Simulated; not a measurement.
# What KThCuS3 (Cmcm) distorts into, part 2 of 2

Aim: this structure of KThCuS3 (Cmcm) is to be tested for unstable modes, and one is followed downhill.

DFT PBEsol, scalar-relativistic, plane waves, PAW.

So far. Step 2 (Phonons on a q mesh): Symmetry leaves 7 wavevectors to solve. The lowest mode among them, the acoustic zeros apart, lies at q = (-0.5, -0.5, 0) and is imaginary, 10.4i cm⁻¹, so the energy falls along it. Step 3 (The mode frozen in, largest atomic shift 0 Å): At this level the gap is 1.92 eV on the k-mesh of the self-consistent run, which can miss the band edges.

### 4. The mode frozen in, largest atomic shift 0.22 Å

The atoms are moved along the unstable eigenvector, the largest shift by 0.22 Å, with the cell fixed.

input.yaml reads:

```yaml
crystal:
  lattice:
    - [4.0444212113, 0.0, 0.0]
    - [0.0, 0.0, 10.4885679596]
    - [0.0, -14.0431303171, 0.0]
  atoms:
    - { symbol: K, position: [0.5, 0.7709752181, 0.7546670855] }
    - { symbol: K, position: [0.0, 0.7290247819, 0.2546670855] }
    - { symbol: K, position: [0.5, 0.2709752181, 0.2453329145] }
    - { symbol: K, position: [0.0, 0.2290247819, 0.7453329145] }
    - { symbol: Th, position: [0.5, 0.5129764643, 0.5050663155] }
    - { symbol: Th, position: [0.0, 0.4870235357, -0.0050663155] }
    - { symbol: Th, position: [0.5, 0.0129764643, 0.4949336845] }
    - { symbol: Th, position: [0.0, -0.0129764643, 0.0050663155] }
    - { symbol: Cu, position: [0.5, 0.2362644932, 0.9722425519] }
    - { symbol: Cu, position: [0.0, 0.2637355068, 0.4722425519] }
    - { symbol: Cu, position: [0.5, 0.7362644932, 0.0277574481] }
    - { symbol: Cu, position: [0.0, 0.7637355068, 0.5277574481] }
    - { symbol: S, position: [0.5, 0.2607636083, 0.5651406671] }
    - { symbol: S, position: [0.0, 0.2392363917, 0.0651406671] }
    - { symbol: S, position: [0.5, 0.7607636083, 0.4348593329] }
    - { symbol: S, position: [0.0, 0.7392363917, 0.9348593329] }
    - { symbol: S, position: [0.5, 0.411301846, 0.8738423682] }
    - { symbol: S, position: [0.0, 0.4448909852, 0.3800566499] }
    - { symbol: S, position: [0.5, 0.911301846, 0.1261576318] }
    - { symbol: S, position: [0.0, 0.9448909852, 0.6199433501] }
    - { symbol: S, position: [0.5, 0.5551090148, 0.1199433501] }
    - { symbol: S, position: [0.0, 0.588698154, 0.6261576318] }
    - { symbol: S, position: [0.5, 0.0551090148, 0.8800566499] }
    - { symbol: S, position: [0.0, 0.088698154, 0.3738423682] }
kpoints:
  mp_grid: { grid: [6, 4, 2] }
hamiltonian:
  xc: pbesol
scf:
  occupations: { method: gaussian, width: 0.02 }
output:
  forces: true
  stress: true
  eigenvalues: true
```

On the command line:

```sh
> dft run input.yaml --threads 16 --pin off --max-ram 61440MiB --backend cuda --events-out ev --progress --plain --runs-dir out
```

Numbers of over 12 decimals in the logs are rounded to 6 here.

The log of the run:

```text
[...]
GPU FFT provider: cuFFT
GPU libraries: cuBLAS 13.8.1, cuFFT 12.4.0, cuSOLVER 12.3.2
[...]
Crystal: 24 atoms, lattice volume = 595.712 Å³
Basis set: ecut = 420 eV, 11633 PW (Γ), exchange–correlation on 60×144×192 points (8 copies of the dense FFT grid, shifted against one another)
Bands: 140, of which v1, the nominal top of the filled ones, is band 116 counted from 1 (115 counted from 0)
Symmetry: 8 space group operations
[...]
k-points: 24 of 48
[...]
k-point 2: bands = [... 112 lower, 6.8368, 6.8844, 6.9089, 6.9338, 8.9418, 9.1986, 9.2271, 9.3835, ... 14 higher]
  k-point 23: bands = [... 112 lower, 6.6163, 6.6163, 6.6163, 6.6163, 9.5980, 9.5980, 9.5980, 9.5980, ... 14 higher]
```

Elapsed: 2.1 s, on 1 × NVIDIA GB200 with 16 threads of Arm Neoverse V2, shared host; peak memory 1.4 GiB.

Numbers from this step:

| Quantity | Value |
| --- | --- |
| pressure | -0.6429 GPa |
| gap on the k-mesh | 1.918 eV |
| energy from the undistorted cell | -0.111 meV/atom |

The energy, extrapolated to zero smearing, is -0.11 meV/atom against the undistorted cell.

The run ends at a pressure of -0.64 GPa, with forces up to 0.021 eV/Å.

### 5. Energy along the mode, all amplitudes (two of the runs are shown above)

An imaginary frequency means negative curvature, so the energy should fall and then rise again as anharmonic terms take over.

Numbers from this step:

| Item | Value |
| --- | --- |
| depth at the lowest point sampled | 0.111 meV/atom |
| largest atomic shift at that point | 0.22 Å |

The energy from the parent by largest atomic shift:

```csv
largest atomic shift (Å),energy from the parent (meV/atom)
0.000,0
0.040,-0.012
0.080,-0.045
0.140,-0.108
0.220,-0.111
0.320,0.406
0.450,3.29
0.600,13.3
```

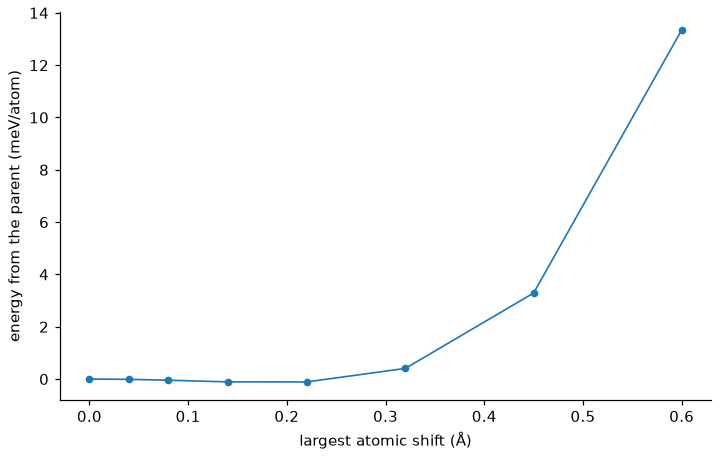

Energy from the parent, plotted against largest atomic shift.

Displacement at unit largest shift by atom:

| atom | x (Å) | y (Å) | z (Å) | size |
| --- | --- | --- | --- | --- |
| K1 | 0.00 | 0.00 | 1.00 | 1.00 |
| K2 | 0.00 | 0.00 | -1.00 | 1.00 |
| K3 | 0.00 | 0.00 | 1.00 | 1.00 |
| K4 | 0.00 | 0.00 | -1.00 | 1.00 |
| Th5 | 0.00 | -0.32 | 0.62 | 0.70 |
| Th6 | 0.00 | 0.32 | -0.62 | 0.70 |
| Th7 | 0.00 | 0.32 | 0.62 | 0.70 |
| Th8 | 0.00 | -0.32 | -0.62 | 0.70 |
| Cu9 | 0.00 | 0.00 | -0.66 | 0.66 |
| Cu10 | 0.00 | 0.00 | 0.66 | 0.66 |
| Cu11 | 0.00 | 0.00 | -0.66 | 0.66 |
| Cu12 | 0.00 | 0.00 | 0.66 | 0.66 |
| S13 | 0.00 | 0.00 | 0.51 | 0.51 |
| S14 | 0.00 | 0.00 | -0.51 | 0.51 |
| S15 | 0.00 | 0.00 | 0.51 | 0.51 |
| S16 | 0.00 | 0.00 | -0.51 | 0.51 |
| S17 | 0.00 | 0.20 | -0.80 | 0.83 |
| S18 | 0.00 | -0.20 | 0.80 | 0.83 |
| S19 | 0.00 | -0.20 | -0.80 | 0.83 |
| S20 | 0.00 | 0.20 | 0.80 | 0.83 |
| S21 | 0.00 | 0.20 | -0.80 | 0.83 |
| S22 | 0.00 | -0.20 | 0.80 | 0.83 |
| S23 | 0.00 | -0.20 | -0.80 | 0.83 |
| S24 | 0.00 | 0.20 | 0.80 | 0.83 |

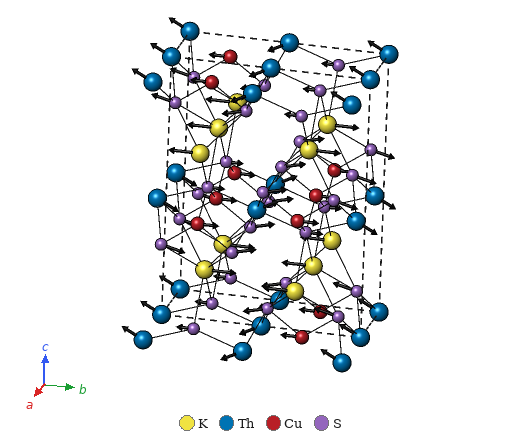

Displacement at unit largest shift as arrows, the longest 1 Å. 2×1×1 cells are drawn. Some periodic images of atoms are drawn too.

The lowest of the steps tried is at 0.22 Å, 0.111 meV/atom below the parent; the bottom of the well need not coincide with a step.

### 6. Relaxing from the distorted cell

Starting from the lowest point found, the atoms and the shape of the cell are let go at fixed volume.

Changes to input.yaml since step 4:

```diff
@@ -35,3 +35,3 @@
 scf:
-  occupations: { method: gaussian, width: 0.02 }
+  occupations: { method: fixed }
 output:
@@ -40 +40,6 @@
   eigenvalues: true
+relax:
+  adjacent_minimum: "off"
+  f_tol: 0.002
+  max_steps: 120
+  cell: { stress_tol: 0.03, fix: [volume] }
```

The log of the run:

```text
[...]
Crystal: 24 atoms, lattice volume = 595.712 Å³
Basis set: ecut = 420 eV, 11633 PW (Γ), exchange–correlation on 60×144×192 points (8 copies of the dense FFT grid, shifted against one another)
Bands: 140, of which v1, the nominal top of the filled ones, is band 116 counted from 1 (115 counted from 0)
Symmetry: 8 space group operations
[...]
k-points: 24 of 48
[...]
SCF iter   1: F=—  HF=-95298.159743 eV  |F-HF|=—  |Δ(HF+E_count)|=         —  Δρ=8.02e-3  dr2=3.63e-1  ethr=1.77e-3  ⟨swp⟩=5.7  Hψ=10602  notcnv=0  defer=439
[...]
SCF iter   2: F=—  HF=-95298.153764 eV  |F-HF|=—  |Δ(HF+E_count)|=   5.98e-3  Δρ=8.40e-3  dr2=3.05e-1  ethr=1.57e-4  ⟨swp⟩=3.0  Hψ=7926  notcnv=0  defer=516
[...]
SCF iter   9: F=-95298.094516 eV  HF=-95298.094516 eV  |F-HF|=1.77e-8  |Δ(HF+E_count)|=  2.76e-10  Δρ=3.11e-6  dr2=4.97e-8  ethr=4.31e-11  ⟨swp⟩=12.1  Hψ=19103  notcnv=0
SCF 1 converged in 9 iterations: F = -95298.094516 eV  dr2 = 4.97e-8
[...]
relax step   1: F+E_penalty+E_count = -95298.09451643 eV  Δ(F+E_penalty+E_count) = +0.000e0 eV  max|allowed force component| = 1.758e-2 eV/Å  Δτ_max = 0.0000 Å  P = -0.643 GPa  Ω = 595.712 Å³  fix = [volume]  reactions: volume -0.643 GPa  (9 SCF iters, dr2 threshold 1.00e-7 eV, accepted)
[...]
SCF 2 converged in 7 iterations: F = -95298.094793 eV  dr2 = 1.24e-8
[...]
SCF 3 converged in 6 iterations: F = -95298.095125 eV  dr2 = 4.13e-8
[...]
SCF 4 converged in 8 iterations: F = -95298.095278 eV  dr2 = 1.90e-9
[...]
SCF 5 converged in 9 iterations: F = -95298.095382 eV  dr2 = 3.12e-10
[...]
SCF 6 converged in 10 iterations: F = -95298.095434 eV  dr2 = 7.81e-11
[...]
SCF 7 converged in 8 iterations: F = -95298.095445 eV  dr2 = 4.20e-10
[...]
SCF 8 converged in 6 iterations: F = -95298.095444 eV  dr2 = 1.77e-11
[...]
SCF converged after 6 iterations
[...]
--- Relaxed structure (7 steps of the walk, 7 accepted, 1 SCFs on fresh bases) ---
  F+E_penalty+E_count = -95298.09544355 eV   max|allowed force component| = 1.962e-3 eV/Å   (the final SCF, on the basis selected at the relaxed cell)
  cell:  # Å, volume = 595.7122 Å³
    - [4.043693, 0, 0]
    - [0, 1.0490131305153305e-19, 10.491704]
    - [0, -14.041463, -1.4045223478475345e-19]
  atoms:
    - { symbol: K, position: [0.5, 0.767961, 0.754728] }
    - { symbol: K, position: [0, 0.732039, 0.254728] }
    - { symbol: K, position: [0.5, 0.267961, 0.245272] }
    - { symbol: K, position: [0, 0.232039, 0.745272] }
    - { symbol: Th, position: [0.5, 0.512418, 0.504322] }
    - { symbol: Th, position: [0, 0.487582, -0.00432237] }
    - { symbol: Th, position: [0.5, 0.012418, 0.495678] }
    - { symbol: Th, position: [0, -0.012418, 0.00432237] }
    - { symbol: Cu, position: [0.5, 0.236995, 0.972495] }
    - { symbol: Cu, position: [0, 0.263005, 0.472495] }
    - { symbol: Cu, position: [0.5, 0.736995, 0.027505] }
    - { symbol: Cu, position: [0, 0.763005, 0.527505] }
    - { symbol: S, position: [0.5, 0.260472, 0.565260] }
    - { symbol: S, position: [0, 0.239528, 0.065260] }
    - { symbol: S, position: [0.5, 0.760472, 0.434740] }
    - { symbol: S, position: [0, 0.739528, 0.934740] }
    - { symbol: S, position: [0.5, 0.412309, 0.874373] }
    - { symbol: S, position: [0, 0.443334, 0.379720] }
    - { symbol: S, position: [0.5, 0.912309, 0.125627] }
    - { symbol: S, position: [0, 0.943334, 0.620280] }
    - { symbol: S, position: [0.5, 0.556666, 0.120280] }
    - { symbol: S, position: [0, 0.587691, 0.625627] }
    - { symbol: S, position: [0.5, 0.056666, 0.879720] }
    - { symbol: S, position: [0, 0.087691, 0.374373] }
```

Run time: 9.4 s. Hardware: 1 × NVIDIA GB200 with 16 threads; peak memory 1.5 GiB.

Relaxation path:

```
step  energy less that of the first step (eV)  largest force component (eV/Å)  pressure (GPa)  volume (Å³)
   1                                   0.0000                          0.0176           -0.64       595.71
   2                                  -0.0003                          0.0300           -0.64       595.71
   3                                  -0.0006                          0.0065           -0.63       595.71
   4                                  -0.0008                          0.0037           -0.62       595.71
   5                                  -0.0009                          0.0020           -0.62       595.71
   6                                  -0.0009                          0.0028           -0.62       595.71
   7                                  -0.0009                          0.0020           -0.62       595.71
   8                                  -0.0009                          0.0020           -0.62       595.71
```

The log counts 1 steps on a newly chosen plane-wave basis, not all of them marked here; energy and pressure can jump at such steps.

Forces are held to the 8 operations that the run works with; a distortion that breaks them can't arise in this run.

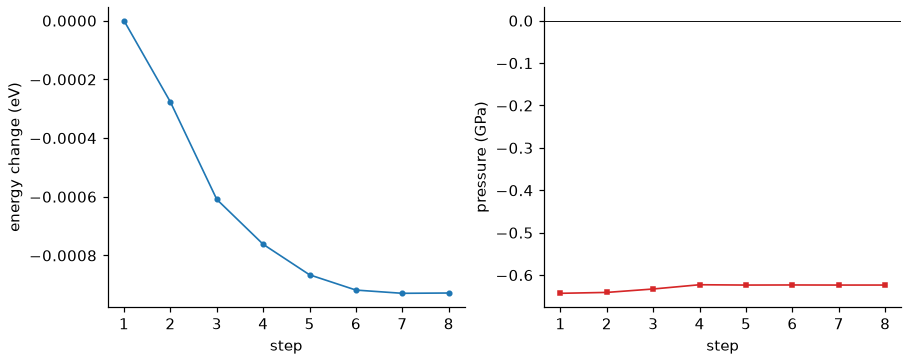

Energy and pressure along the relaxation.

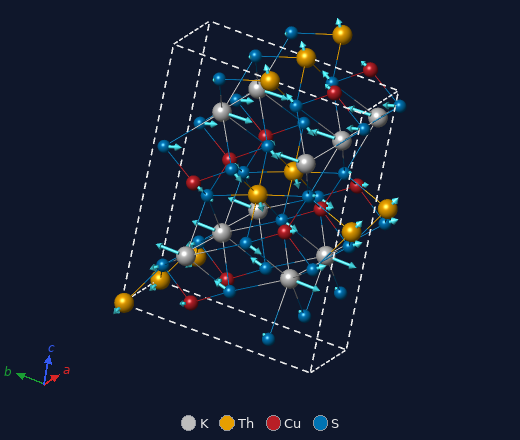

Displacements in the relaxation, exaggerated, measured against the changing cell; the longest in the cell stands for 0.03 Å. 2×1×1 cells are drawn. Some periodic images of atoms are drawn too.

```
     cell as run  before   after  change
           a (Å)   4.044   4.044  -0.0 %
           b (Å)  10.489  10.492  +0.0 %
           c (Å)  14.043  14.041  -0.0 %
volume (Å³/atom)   24.82   24.82  +0.0 %
```

The atoms that moved most (Å, as changes of fractional coordinates times the final cell):

```csv
atom,dx,dy,dz,length
K4,0.000,0.001,0.032,0.032
K3,0.000,0.001,-0.032,0.032
K1,0.000,-0.001,-0.032,0.032
K2,0.000,-0.001,0.032,0.032
S20,0.000,-0.005,-0.016,0.017
S23,0.000,0.005,0.016,0.017
S18,0.000,0.005,-0.016,0.017
S21,0.000,-0.005,0.016,0.017
```

Final coordinates:

```xyz
24
Lattice="4.0437 0.0000 0.0000 0.0000 0.0000 10.4917 0.0000 -14.0415 0.0000" Properties=species:S:1:pos:R:3 pbc="T T T"
K     2.0218  -10.5975    8.0572
K     0.0000   -3.5768    7.6803
K     2.0218   -3.4440    2.8114
K     0.0000  -10.4647    2.4345
Th    2.0218   -7.0814    5.3761
Th    0.0000    0.0607    5.1156
Th    2.0218   -6.9600    0.1303
Th    0.0000   -0.0607   -0.1303
Cu    2.0218  -13.6552    2.4865
Cu    0.0000   -6.6345    2.7594
Cu    2.0218   -0.3862    7.7323
Cu    0.0000   -7.4069    8.0052
S     2.0218   -7.9371    2.7328
S     0.0000   -0.9163    2.5131
S     2.0218   -6.1044    7.9786
S     0.0000  -13.1251    7.7589
S     2.0218  -12.2775    4.3258
S     0.0000   -5.3318    4.6513
S     2.0218   -1.7640    9.5717
S     0.0000   -8.7096    9.8972
S     2.0218   -1.6889    5.8404
S     0.0000   -8.7847    6.1659
S     2.0218  -12.3526    0.5945
S     0.0000   -5.2567    0.9200
```

Numbers from this step:

```
pressure          : -0.6235 GPa
gap on the k-mesh : 1.917 eV
```

The distorted start has space group Pnma; the relaxation ends in Pnma.

### 7. The phases reached

The phases reached along the modes that were followed are set side by side.

Energies are those of the first relaxation, on the mesh of the frozen mode; space group, volume and gap are those of the last relaxation. Phases, by row:

```csv
mode frozen in,space group,energy from parent (meV/atom),volume (Å³/atom),gap on mesh (eV),lowest zone-centre optical mode (cm⁻¹),largest shift (Å)
parent,Cmcm,0,24.82,1.924,–,–
"q = (-0.5, -0.5, 0), 10i cm⁻¹",Pnma,-0.15,24.82,1.917,–,0.188
```

### 8. What came out

```
unstable mode of the parent                                                      : q = (-0.5, -0.5, 0), 10i cm⁻¹
depth at the lowest point sampled                                                : 0.111 meV/atom
largest atomic shift at that point                                               : 0.22 Å
space group reached (within 0.01 Å)                                              : Pnma
energy gained over the parent (first relaxation, on the mesh of the frozen mode) : 0.150 meV/atom
volume per atom, phase reached                                                   : 24.8 Å³
gap on the k-mesh, phase reached                                                 : 1.92 eV
```

In words: Along this mode the structure falls into Pnma, 0.150 meV/atom below the parent. At the parent's cell the well is 0.111 meV/atom deep on the steps tried, with its lowest point at a shift of 0.22 Å. Relaxing atoms and cell changes the gain by +0.04 meV/atom against the lowest step (energies at zero smearing). The modes of the phase reached were not computed on this path. How so shallow a well moves with the k mesh was not tested. Each path keeps the symmetry of its pattern, so a lower phase may lie along a pattern not tried. The q mesh is too sparse to interpolate, so only the solved wavevectors are given. The volume was held at that of the database entry and not relaxed, so the modes belong to a cell under -0.63 GPa at this level. The program warns that the interpolation holds no quadrupole term, so branches close to Γ can be off in this crystal. Spin-orbit coupling is left out, which can matter for the heavy elements here.

[Logs are printed without paths, hosts, clocks, repeated set-up lines and the standing remarks that a program may print on its own settings, such as how far it seeks lower states.]

[Hosts, paths, dates, database ids (printed as entryN), source tags and the programs' standing remarks are cut or masked in the printed files.]
